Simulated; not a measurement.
# NaWSe3: what a guessed cell relaxes into, part 2 of 3

Where does this trial cell of NaWSe3 go when cell and atoms are let free?

DFT PBE, scalar-relativistic, plane waves, PAW. The steps go on from the part before.

## Step 3: A loose first relaxation

input.yaml

```yaml
crystal:
  lattice:
    - [4.6993864, 0.0, 0.0]
    - [0.0, 4.6993864, 0.0]
    - [0.0, 0.0, 4.6993864]
  atoms:
    - { symbol: Na, position: [0.5, 0.5, 0.5] }
    - { symbol: W, position: [0.0, 0.0, 0.0] }
    - { symbol: Se, position: [0.0, 0.0, 0.5] }
    - { symbol: Se, position: [0.5, 0.0, 0.0] }
    - { symbol: Se, position: [0.0, 0.5, 0.0] }
basis:
  ecutwfc: 420
kpoints:
  mp_grid: { grid: [4, 4, 4] }
hamiltonian:
  xc: pbe
scf:
  occupations: { method: gaussian, width: 0.1 }
  lower_state_search: "off"
output:
  forces: true
  stress: true
  eigenvalues: true
relax:
  adjacent_minimum: "off"
  f_tol: 0.04
  max_steps: 70
  cell: { stress_tol: 0.4 }
```

Started as:

```sh
dft run input.yaml --threads 1 --pin off --max-ram 2560MiB --backend cpu --events-out ev --progress --plain --runs-dir out
```

Standard output:

```text
Warning: RAYON_NUM_THREADS=1 ignored (pool sized by the plan → 1); use --threads N
Engine: dft, aarch64-unknown-linux-gnu
Pseudopotentials: kind: paw
Pseudopotential: Na, paw, valence charge 9, recommended cutoff 420 eV (normal), Na.paw
Pseudopotential: W, paw, valence charge 14, recommended cutoff 420 eV (normal), W.paw
Pseudopotential: Se, paw, valence charge 16, recommended cutoff 420 eV (normal), Se.paw
Functional definition: PBE
  parameter kappa = 0.804
  parameter beta = 0.06672455060314922
  exchange = pbe_x(kappa = kappa, mu = beta*pi^2/3)
  correlation = pbe_c(beta = beta)
Crystal: 5 atoms, lattice volume = 103.782 Å³
Basis set: ecut = 420 eV, 2007 PW (Γ), exchange–correlation on 64×64×64 points (8 copies of the dense FFT grid, shifted against one another)
Bands: 43, of which v1, the nominal top of the filled ones, is band 36 counted from 1 (35 counted from 0)
Symmetry: 48 space group operations
Space group: Pm-3m (ITA 221), of the structure as read, at distance tolerance 4.7e-5 Å
k-points: 10 of 64
Non-local potential: Na, projectors of the file, l = 0: 3, l = 1: 2, l = 2: 1
Non-local potential: W, projectors of the file, l = 0: 3, l = 1: 2, l = 2: 2, l = 3: 1
Non-local potential: Se, projectors of the file, l = 0: 2, l = 1: 2, l = 2: 3, l = 3: 1
PAW form: soft (Blöchl's): semilocal exchange-correlation on the pseudo side does not see the compensation charge
PAW one-centre angular grid: Na, 110 points (default); XC on 64 Gauss nodes
PAW one-centre angular grid: W, 590 points (default); XC on 64 Gauss nodes
PAW one-centre angular grid: Se, 590 points (default); XC on 64 Gauss nodes
Initial density: superposition of atomic densities (neutral atoms: chi_scale 0, normalization atom), corrected by the library's trained network
Initial wavefunctions: pseudopotential atomic-orbital guess
Functional: x = pbe(κ = 0.804, μ = 0.2195149727645171), c = pbe(β = 0.06672455060314922)
SCF iter   1: F=—  HF=-28277.996012 eV  |F-HF|=—  |Δ(HF+E_count)|=         —  Δρ=3.81e-3  dr2=7.07e-3  ethr=1.77e-3  ⟨swp⟩=6.6  Hψ=1599  notcnv=0
preconditioner: auto → LDOS  [metal: Δε(μ)=0.011 eV  Ē_g=9.550 eV  σ=0.100 eV  W_gap=0.06  n_scr=26 (ndim 8)  ℏωp=18.2 eV  f_vac=0.066  D(μ)=7.53/eV (n_scr^D=80)  β→1.0]
SCF iter   2: F=—  HF=-28277.999763 eV  |F-HF|=—  |Δ(HF+E_count)|=   3.75e-3  Δρ=1.88e-3  dr2=7.59e-3  ethr=9.96e-6  ⟨swp⟩=2.0  Hψ=863  notcnv=0
SCF iter   3: F=—  HF=-28277.999260 eV  |F-HF|=—  |Δ(HF+E_count)|=   5.03e-4  Δρ=1.07e-3  dr2=2.43e-3  ethr=9.96e-6  ⟨swp⟩=1.0  Hψ=409  notcnv=0
SCF iter   4: F=—  HF=-28277.999061 eV  |F-HF|=—  |Δ(HF+E_count)|=   1.99e-4  Δρ=2.16e-4  dr2=6.00e-5  ethr=3.42e-6  ⟨swp⟩=1.9  Hψ=428  notcnv=0
SCF iter   5: F=—  HF=-28277.998886 eV  |F-HF|=—  |Δ(HF+E_count)|=   1.76e-4  Δρ=1.42e-4  dr2=3.91e-5  ethr=8.44e-8  ⟨swp⟩=2.0  Hψ=757  notcnv=0
SCF iter   6: F=—  HF=-28277.998883 eV  |F-HF|=—  |Δ(HF+E_count)|=   2.96e-6  Δρ=3.72e-5  dr2=1.86e-6  ethr=5.51e-8  ⟨swp⟩=3.0  Hψ=791  notcnv=0
SCF iter   7: F=—  HF=-28277.998883 eV  |F-HF|=—  |Δ(HF+E_count)|=   9.55e-8  Δρ=9.93e-6  dr2=1.23e-7  ethr=2.62e-9  ⟨swp⟩=2.0  Hψ=537  notcnv=0
SCF iter   8: F=-28277.998883 eV  HF=-28277.998883 eV  |F-HF|=1.61e-8  |Δ(HF+E_count)|=   2.67e-8  Δρ=4.59e-6  dr2=2.41e-8  ethr=1.41e-10  ⟨swp⟩=7.8  Hψ=1522  notcnv=0
SCF 1 converged in 8 iterations: F = -28277.998883 eV  dr2 = 2.41e-8
relax step   1: F+E_penalty+E_count = -28277.99888275 eV  Δ(F+E_penalty+E_count) = +0.000e0 eV  max|allowed force component| = 3.708e-28 eV/Å  Δτ_max = 0.0000 Å  P = +21.070 GPa  Ω = 103.782 Å³  (8 SCF iters, dr2 threshold 1.00e-7 eV, accepted)
Crystal: 5 atoms, lattice volume = 119.712 Å³
Basis set: ecut = 420 eV, 2325 PW (Γ), exchange–correlation on 64×64×64 points (8 copies of the dense FFT grid, shifted against one another)
Initial density: handed on by an earlier stage of this run
Initial wavefunctions: those handed on with the density
iter 1 solved again at ethr=7.53e-4 eV; its pass at ethr=3.10e-3 eV (dr2=5.35e-1 eV) is discarded
SCF iter   1: F=—  HF=-28279.237449 eV  |F-HF|=—  |Δ(HF+E_count)|=         —  Δρ=1.31e-2  dr2=5.28e-1  ethr=7.53e-4  ⟨swp⟩=1.1  Hψ=2461  notcnv=0
preconditioner: auto → LDOS  [insulator: Δε(μ)=0.221 eV  Ē_g=8.830 eV  σ=0.100 eV  W_gap=0.66  n_scr=26 (ndim 8)  ℏωp=17.0 eV  f_vac=0.143  D(μ)=7.60/eV (n_scr^D=80)  ε∞_Penn≈4.7  β→1.0]
SCF iter   2: F=—  HF=-28279.164674 eV  |F-HF|=—  |Δ(HF+E_count)|=   7.28e-2  Δρ=8.28e-3  dr2=1.73e-1  ethr=7.44e-4  ⟨swp⟩=2.0  Hψ=643  notcnv=0
SCF iter   3: F=—  HF=-28279.151317 eV  |F-HF|=—  |Δ(HF+E_count)|=   1.34e-2  Δρ=5.27e-3  dr2=4.20e-2  ethr=2.44e-4  ⟨swp⟩=2.0  Hψ=844  notcnv=0
SCF iter   4: F=—  HF=-28279.139989 eV  |F-HF|=—  |Δ(HF+E_count)|=   1.13e-2  Δρ=2.11e-3  dr2=8.55e-3  ethr=5.92e-5  ⟨swp⟩=2.0  Hψ=772  notcnv=0  defer=1
SCF iter   5: F=—  HF=-28279.138978 eV  |F-HF|=—  |Δ(HF+E_count)|=   1.01e-3  Δρ=5.61e-4  dr2=3.96e-4  ethr=1.20e-5  ⟨swp⟩=2.4  Hψ=683  notcnv=0  defer=1
SCF iter   6: F=—  HF=-28279.139280 eV  |F-HF|=—  |Δ(HF+E_count)|=   3.02e-4  Δρ=2.79e-4  dr2=1.37e-4  ethr=5.57e-7  ⟨swp⟩=2.0  Hψ=776  notcnv=0  defer=1
SCF iter   7: F=—  HF=-28279.139244 eV  |F-HF|=—  |Δ(HF+E_count)|=   3.61e-5  Δρ=1.39e-4  dr2=4.91e-5  ethr=1.93e-7  ⟨swp⟩=2.0  Hψ=631  notcnv=0  defer=1
SCF iter   8: F=-28279.139236 eV  HF=-28279.139236 eV  |F-HF|=4.03e-7  |Δ(HF+E_count)|=   7.44e-6  Δρ=1.62e-5  dr2=4.66e-7  ethr=7.04e-10  ⟨swp⟩=7.0  Hψ=2536  notcnv=0
SCF 2 converged in 8 iterations: F = -28279.139236 eV  dr2 = 4.66e-7
relax step   2: F+E_penalty+E_count = -28279.13923591 eV  Δ(F+E_penalty+E_count) = -1.140e0 eV  max|allowed force component| = 3.400e-30 eV/Å  Δτ_max = 0.0000 Å  P = +3.896 GPa  Ω = 119.712 Å³  energy of the carried Pulay correction = -2.013e-3 eV  (8 SCF iters, dr2 threshold 5.00e-7 eV, accepted)
Crystal: 5 atoms, lattice volume = 124.025 Å³
Basis set: ecut = 420 eV, 2469 PW (Γ), exchange–correlation on 64×64×64 points (8 copies of the dense FFT grid, shifted against one another)
iter 1 solved again at ethr=3.02e-5 eV; its pass at ethr=3.10e-3 eV (dr2=2.14e-2 eV) is discarded
SCF iter   1: F=—  HF=-28279.206019 eV  |F-HF|=—  |Δ(HF+E_count)|=         —  Δρ=2.64e-3  dr2=2.12e-2  ethr=3.02e-5  ⟨swp⟩=1.6  Hψ=2291  notcnv=0
preconditioner: auto → LDOS  [insulator: Δε(μ)=0.122 eV  Ē_g=8.572 eV  σ=0.100 eV  W_gap=0.53  n_scr=26 (ndim 8)  ℏωp=16.7 eV  f_vac=0.144  D(μ)=7.90/eV (n_scr^D=80)  ε∞_Penn≈4.8  β→1.0]
SCF iter   2: F=—  HF=-28279.203156 eV  |F-HF|=—  |Δ(HF+E_count)|=   2.86e-3  Δρ=1.44e-3  dr2=5.07e-3  ethr=2.98e-5  ⟨swp⟩=2.0  Hψ=460  notcnv=0
SCF iter   3: F=—  HF=-28279.202938 eV  |F-HF|=—  |Δ(HF+E_count)|=   2.18e-4  Δρ=9.29e-4  dr2=1.17e-3  ethr=7.14e-6  ⟨swp⟩=2.0  Hψ=675  notcnv=0
SCF iter   4: F=—  HF=-28279.202575 eV  |F-HF|=—  |Δ(HF+E_count)|=   3.63e-4  Δρ=3.65e-4  dr2=2.98e-4  ethr=1.64e-6  ⟨swp⟩=2.0  Hψ=711  notcnv=0
SCF iter   5: F=—  HF=-28279.202861 eV  |F-HF|=—  |Δ(HF+E_count)|=   2.86e-4  Δρ=7.51e-5  dr2=3.74e-6  ethr=4.20e-7  ⟨swp⟩=2.0  Hψ=476  notcnv=0
SCF iter   6: F=-28279.202865 eV  HF=-28279.202865 eV  |F-HF|=1.07e-7  |Δ(HF+E_count)|=   4.04e-6  Δρ=1.70e-5  dr2=1.80e-7  ethr=7.04e-10  ⟨swp⟩=8.6  Hψ=2225  notcnv=0
SCF 3 converged in 6 iterations: F = -28279.202865 eV  dr2 = 1.80e-7
relax step   3: F+E_penalty+E_count = -28279.20286539 eV  Δ(F+E_penalty+E_count) = -6.363e-2 eV  max|allowed force component| = 2.369e-29 eV/Å  Δτ_max = 0.0000 Å  P = +0.962 GPa  Ω = 124.025 Å³  energy of the carried Pulay correction = -2.510e-3 eV  (6 SCF iters, dr2 threshold 5.00e-7 eV, accepted)
Crystal: 5 atoms, lattice volume = 125.506 Å³
iter 1 solved again at ethr=3.31e-6 eV; its pass at ethr=3.10e-3 eV (dr2=2.35e-3 eV) is discarded
SCF iter   1: F=—  HF=-28279.207414 eV  |F-HF|=—  |Δ(HF+E_count)|=         —  Δρ=8.23e-4  dr2=2.04e-3  ethr=3.31e-6  ⟨swp⟩=2.1  Hψ=1914  notcnv=0
preconditioner: auto → LDOS  [metal: Δε(μ)=0.100 eV  Ē_g=8.495 eV  σ=0.100 eV  W_gap=0.47  n_scr=26 (ndim 8)  ℏωp=16.6 eV  f_vac=0.149  D(μ)=8.39/eV (n_scr^D=80)  β→1.0]
SCF iter   2: F=—  HF=-28279.207150 eV  |F-HF|=—  |Δ(HF+E_count)|=   2.64e-4  Δρ=4.52e-4  dr2=4.91e-4  ethr=2.87e-6  ⟨swp⟩=2.0  Hψ=498  notcnv=0
SCF iter   3: F=—  HF=-28279.207488 eV  |F-HF|=—  |Δ(HF+E_count)|=   3.38e-4  Δρ=2.92e-4  dr2=1.19e-4  ethr=6.91e-7  ⟨swp⟩=2.0  Hψ=671  notcnv=0
SCF iter   4: F=—  HF=-28279.207456 eV  |F-HF|=—  |Δ(HF+E_count)|=   3.20e-5  Δρ=1.09e-4  dr2=2.60e-5  ethr=1.67e-7  ⟨swp⟩=2.0  Hψ=722  notcnv=0
SCF iter   5: F=—  HF=-28279.207452 eV  |F-HF|=—  |Δ(HF+E_count)|=   3.13e-6  Δρ=2.54e-5  dr2=7.01e-7  ethr=3.66e-8  ⟨swp⟩=1.8  Hψ=464  notcnv=0
SCF iter   6: F=-28279.207453 eV  HF=-28279.207453 eV  |F-HF|=6.31e-8  |Δ(HF+E_count)|=   3.06e-7  Δρ=6.73e-6  dr2=3.71e-8  ethr=7.04e-10  ⟨swp⟩=6.8  Hψ=1939  notcnv=0
SCF 4 converged in 6 iterations: F = -28279.207453 eV  dr2 = 3.71e-8
relax step   4: F+E_penalty+E_count = -28279.20745273 eV  Δ(F+E_penalty+E_count) = -4.587e-3 eV  max|allowed force component| = 3.944e-30 eV/Å  Δτ_max = 0.0000 Å  P = +0.076 GPa  Ω = 125.506 Å³  energy of the carried Pulay correction = -2.676e-3 eV  (6 SCF iters, dr2 threshold 5.00e-7 eV, accepted)
Basis set: ecut = 420 eV, 2469 PW (Γ), exchange–correlation on 72×72×72 points (8 copies of the dense FFT grid, shifted against one another)
Initial wavefunctions: pseudopotential atomic-orbital guess (no wavefunctions were taken with the density)
iter 1 solved again at ethr=3.38e-7 eV; its pass at ethr=3.10e-3 eV (dr2=2.40e-4 eV) is discarded
SCF iter   1: F=—  HF=-28279.171651 eV  |F-HF|=—  |Δ(HF+E_count)|=         —  Δρ=1.36e-3  dr2=1.01e-4  ethr=3.38e-7  ⟨swp⟩=2.9  Hψ=2564  notcnv=0
preconditioner: auto → LDOS  [metal: Δε(μ)=0.089 eV  Ē_g=8.496 eV  σ=0.100 eV  W_gap=0.44  n_scr=26 (ndim 8)  ℏωp=16.6 eV  f_vac=0.144  D(μ)=8.63/eV (n_scr^D=80)  β→1.0]
SCF iter   2: F=—  HF=-28279.209892 eV  |F-HF|=—  |Δ(HF+E_count)|=   3.82e-2  Δρ=8.63e-5  dr2=1.83e-5  ethr=1.42e-7  ⟨swp⟩=2.2  Hψ=789  notcnv=0
SCF iter   3: F=—  HF=-28279.209788 eV  |F-HF|=—  |Δ(HF+E_count)|=   1.04e-4  Δρ=4.12e-5  dr2=4.31e-6  ethr=2.57e-8  ⟨swp⟩=2.0  Hψ=588  notcnv=0
SCF iter   4: F=—  HF=-28279.209798 eV  |F-HF|=—  |Δ(HF+E_count)|=   9.89e-6  Δρ=2.24e-5  dr2=1.44e-6  ethr=6.07e-9  ⟨swp⟩=2.4  Hψ=763  notcnv=0
SCF iter   5: F=—  HF=-28279.209798 eV  |F-HF|=—  |Δ(HF+E_count)|=   5.91e-8  Δρ=5.42e-6  dr2=8.28e-8  ethr=2.02e-9  ⟨swp⟩=2.3  Hψ=771  notcnv=0
SCF iter   6: F=—  HF=-28279.209798 eV  |F-HF|=—  |Δ(HF+E_count)|=   1.47e-8  Δρ=2.37e-6  dr2=1.35e-8  ethr=1.17e-10  ⟨swp⟩=2.0  Hψ=761  notcnv=0
SCF iter   7: F=—  HF=-28279.209798 eV  |F-HF|=—  |Δ(HF+E_count)|=   4.30e-9  Δρ=1.25e-6  dr2=4.43e-9  ethr=4.51e-12  ⟨swp⟩=4.0  Hψ=1309  notcnv=0
SCF iter   8: F=-28279.209798 eV  HF=-28279.209798 eV  |F-HF|=3.64e-11  |Δ(HF+E_count)|=  2.87e-10  Δρ=5.39e-7  dr2=5.57e-10  ethr=4.51e-12  ⟨swp⟩=4.1  Hψ=1230  notcnv=0
SCF 5 converged in 8 iterations: F = -28279.209798 eV  dr2 = 5.57e-10
relax step   5: F+E_penalty+E_count = -28279.20979840 eV  Δ(F+E_penalty+E_count) = -2.346e-3 eV  max|allowed force component| = 2.184e-30 eV/Å  Δτ_max = 0.0000 Å  P = +0.088 GPa  Ω = 125.506 Å³  stress off target by 8.77e-2 GPa  SCF on the basis re-selected at this cell (its energy is not comparable with the rows above)  (8 SCF iters)
basis re-selected at this cell: Δ(F+E_penalty+E_count) = -2.346e-3 eV, ΔP = +0.012 GPa vs the last step (what re-selecting the basis moved, of the pressure what is left beyond the Pulay correction that the steps carried, after the strain that the cell walked since its last selection, with what the two solves' SCF thresholds leave and, on support functions, any second-order correction that the steps lacked; it is no measure of the basis error at this ecutwfc). The dense FFT grid was sized anew with the basis: this SCF ran on 36×36×36 points, the steps before it on 32×32×32, so part of this shift can come from that change (see relax.cell in the input reference). This SCF's stress stands 8.77e-2 GPa from its target on what of the cell is left free (relax.cell.stress_tol is 4.00e-1 GPa) and its largest allowed force component is 2.18e-30 eV/Å (relax.f_tol is 4.00e-2 eV/Å): within both
SCF converged after 8 iterations
Free energy (F): -28279.209798 eV
Harris-Foulkes:  -28279.209798 eV  (|F-HF|=3.64e-11)
Internal energy: -28279.166796 eV  (E = F + TS)
E sigma→0 (E₀):  -28279.188297 eV
Entropy (-TS):   -0.043002 eV (-8.600 meV/atom)
Fermi energy:    8.285128 eV
--- Per-component energies (eV) ---
  E_band       = -1631.404590
  E_kinetic    = 925.979925
  E_local      = -10416.589173  (includes V_loc(G=0)·N_el)
  E_nonlocal   = -1672.252238
  E_hartree    = 4810.329612
  E_xc         = -617.279466
  E_vxc        = -581.774801  (∫ρ·V_xc dr)
  E_paw        = -14559.194609  (= ΣΔE_a)
  E_vpaw       = 492.574027  (= ΣTr[D̂ρ^β])
  E_aug_tail   = -0.001868  (compensation charges beyond the density's cutoff)
  E_ewald      = -6750.158979
  E_smearing   = -0.043002  (= −TS)
  E_closure    = -0.000000  (closes the sum)
  Σ components = -28279.209798   (vs F -28279.209798, Δ=0.00e0)
--- Forces (eV/Å), atoms counted from 1 ---
  atom   1  Na     0.00000000     0.00000000     0.00000000
  atom   2  W     -0.00000000     0.00000000     0.00000000
  atom   3  Se     0.00000000     0.00000000     0.00000000
  atom   4  Se    -0.00000000     0.00000000     0.00000000
  atom   5  Se     0.00000000     0.00000000    -0.00000000
  max |Σ_I F_I| component: 6.17e-30 eV/Å
--- Stress (GPa, compression-positive) ---
        0.087723       0.000000       0.000000
        0.000000       0.087723       0.000000
        0.000000       0.000000       0.087723
  P = ⅓ Tr σ = 0.0877 GPa (0.877 kbar)
--- Band table (eV; the first three rows and the last of 10) ---
  k-point 0: bands = ["-67.2409", "-44.6395", "-39.5237", "-39.5237", "-39.5235", "-39.4900", "-39.4900", "-39.4900", "-39.4873", "-39.4873", "-39.4873", "-39.4459", "-39.4459", "-39.4459", "-39.4455", "-39.4455", "-39.4444", "-31.4583", "-31.4583", "-31.4583", "-16.5462", "-16.5462", "-16.5462", "-6.0750", "-4.6403", "-4.6403", "3.7899", "3.7899", "3.7899", "6.4387", "6.4387", "6.4387", "6.7292", "6.7292", "6.7292", "7.3577", "7.3577", "7.3577", "8.4469", "8.4469", "9.5320", "11.3417", "13.4284"]
  k-point 1: bands = ["-67.2409", "-44.6395", "-39.5254", "-39.5237", "-39.5236", "-39.4900", "-39.4896", "-39.4896", "-39.4877", "-39.4877", "-39.4873", "-39.4459", "-39.4459", "-39.4459", "-39.4455", "-39.4454", "-39.4445", "-31.4581", "-31.4581", "-31.4558", "-16.5466", "-16.5462", "-16.5462", "-5.8783", "-4.6455", "-4.6299", "2.9787", "3.9267", "3.9267", "5.2878", "5.2878", "5.7844", "6.4553", "6.4588", "7.1262", "7.1262", "8.3700", "8.3700", "8.4613", "9.3838", "10.6386", "13.0377", "13.8816"]
  k-point 2: bands = ["-67.2409", "-44.6395", "-39.5271", "-39.5237", "-39.5236", "-39.4900", "-39.4887", "-39.4887", "-39.4887", "-39.4887", "-39.4873", "-39.4459", "-39.4459", "-39.4459", "-39.4455", "-39.4451", "-39.4447", "-31.4579", "-31.4579", "-31.4532", "-16.5470", "-16.5462", "-16.5462", "-5.6506", "-4.6652", "-4.6194", "2.2324", "4.2818", "4.2818", "4.5161", "4.5161", "5.1264", "6.2238", "6.4722", "7.1610", "7.1610", "8.4714", "9.2083", "9.2083", "9.5079", "12.4336", "12.5607", "14.9347"]
  k-point 9: bands = ["-67.2409", "-44.6395", "-39.5272", "-39.5272", "-39.5272", "-39.4890", "-39.4890", "-39.4890", "-39.4884", "-39.4884", "-39.4884", "-39.4462", "-39.4457", "-39.4457", "-39.4451", "-39.4451", "-39.4451", "-31.4525", "-31.4525", "-31.4525", "-16.5467", "-16.5467", "-16.5467", "-4.5784", "-4.5784", "-4.5784", "0.8106", "2.8295", "2.8295", "3.1494", "3.1494", "3.1494", "8.2118", "8.2118", "8.2118", "9.1618", "9.1618", "9.1618", "10.0598", "13.6860", "13.6860", "13.6860", "15.0510"]
--- Relaxed structure (4 steps of the walk, 4 accepted, 1 SCFs on fresh bases) ---
  F+E_penalty+E_count = -28279.20979840 eV   max|allowed force component| = 2.184e-30 eV/Å   (the final SCF, on the basis selected at the relaxed cell)
  cell:  # Å, volume = 125.5065 Å³
    - [5.006743795099203, 2.8086478355647187e-33, -3.0814879110195774e-33]
    - [2.8086478355647187e-33, 5.006743795099203, -2.5679065925163143e-34]
    - [-1.7975346147614202e-33, -2.5679065925163143e-34, 5.006743795099203]
  atoms:
    - { symbol: Na, position: [0.5, 0.5, 0.5] }
    - { symbol: W, position: [2.6666000845305223e-33, -1.0491541316183921e-33, -9.835819983923893e-35] }
    - { symbol: Se, position: [-1.759518908234934e-33, 1.6393033306568133e-35, 0.5] }
    - { symbol: Se, position: [0.5, 1.1912270869417297e-33, 1.7485902193640195e-34] }
    - { symbol: Se, position: [-1.978092685655438e-33, 0.5, 6.557213322615876e-35] }
```

Run time: 19 s. Hardware: 1 thread of Arm Neoverse V1, shared host; peak memory 0.4 GiB.

Relaxation path:

| step | E - E(step 1) (eV/cell) | largest force component (eV/Å) | pressure (GPa) | volume (Å³) |
| --- | --- | --- | --- | --- |
| 1 | 0.0000 | 0.0000 | 21.07 | 103.78 |
| 2 | -1.1404 | 0.0000 | 3.90 | 119.71 |
| 3 | -1.2040 | 0.0000 | 0.96 | 124.02 |
| 4 | -1.2086 | 0.0000 | 0.08 | 125.51 |
| 5 | -1.2109 | 0.0000 | 0.09 | 125.51 |

Step 1 is the start. Step 5 repeats the geometry before it on a plane-wave basis chosen anew for that cell, so its energy need not be comparable with the rows above.

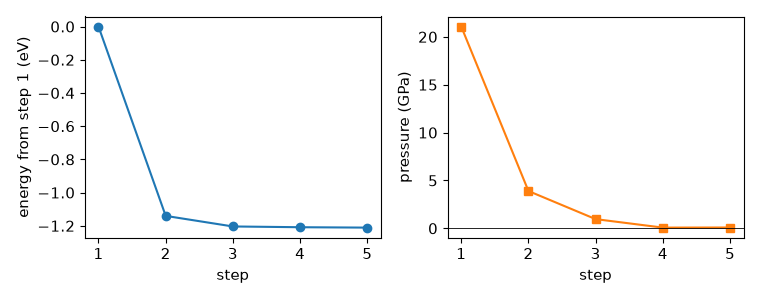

Energy and pressure along the relaxation.

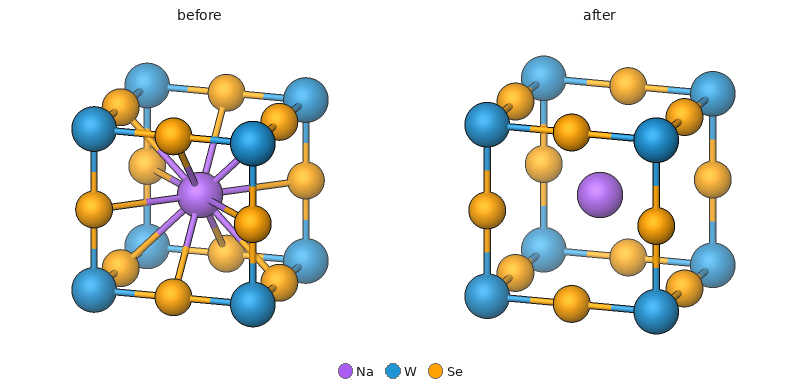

The structure before (left) and after (right) the relaxation, drawn at the same scale.

|  | before | after | change |
| --- | --- | --- | --- |
| a (Å) | 4.699 | 5.007 | +6.5 % |
| b (Å) | 4.699 | 5.007 | +6.5 % |
| c (Å) | 4.699 | 5.007 | +6.5 % |
| volume (Å³/atom) | 20.76 | 25.10 | +20.9 % |
| shortest distance (Å) | 2.350 | 2.503 | +6.5 % |
| space group (0.01 Å) | Pm-3m | Pm-3m | same |

The run keeps the 48 symmetry operations of the start, so it could not have lowered the symmetry.

[end of part 2 of 3]
